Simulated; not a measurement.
# Monolayer CrO₂: one map for each spin

A single sheet of CrO₂, cut from the crystal (space group P1), with relaxed atoms (a = 2.907 Å and b = 2.957 Å in the plane at 118.8°). The run ends with a net moment of 2.0 μB a cell. Computed with PBEsol+U (a plane-wave cutoff of 420 eV and 14 × 14 × 1 k-points). Zero is the Fermi level.

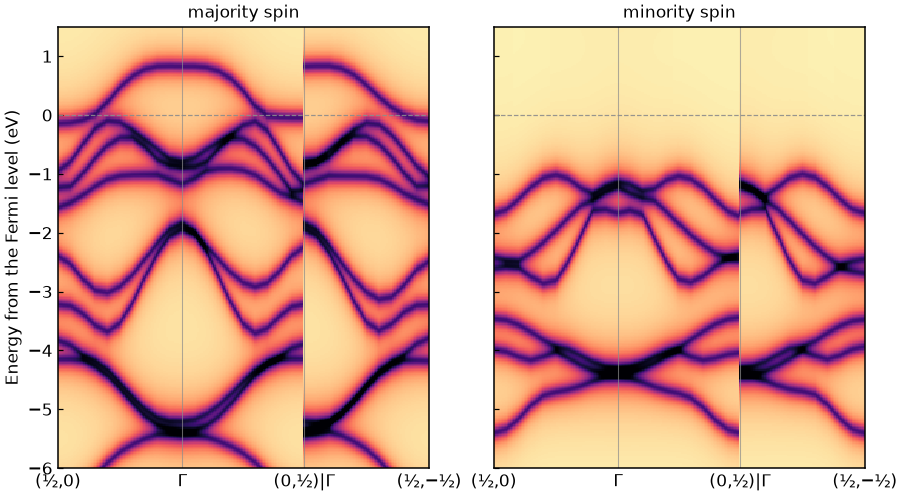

The minority spin has no states between −1.00 and 3.15 eV on this path, while the other one crosses the Fermi level: along these lines the crystal conducts with one spin alone. At Γ, 8 majority and 6 minority levels are filled in the window shown. The state was reached from one start with parallel moments; other magnetic orders weren't compared here. For this picture levels are drawn 160 meV wide (full width at half height), and joined by number between the computed points, so a crossing can look like a narrow gap; dark means much weight. Labels in brackets are fractions of the surface cell's reciprocal vectors. Whether CrO₂ takes this crystal structure at room conditions isn't tested here. Spin–orbit coupling is left out.

Cost of the run (SCF, states at listed k-points, fields at the nuclei and DOS, PBEsol+U, spin-polarised, CrO2, 3 atoms, k-mesh 14×14×1, cutoff 420 eV): 42 s of wall time on 2 threads of AMD EPYC 9R45 (Zen 5), shared host.
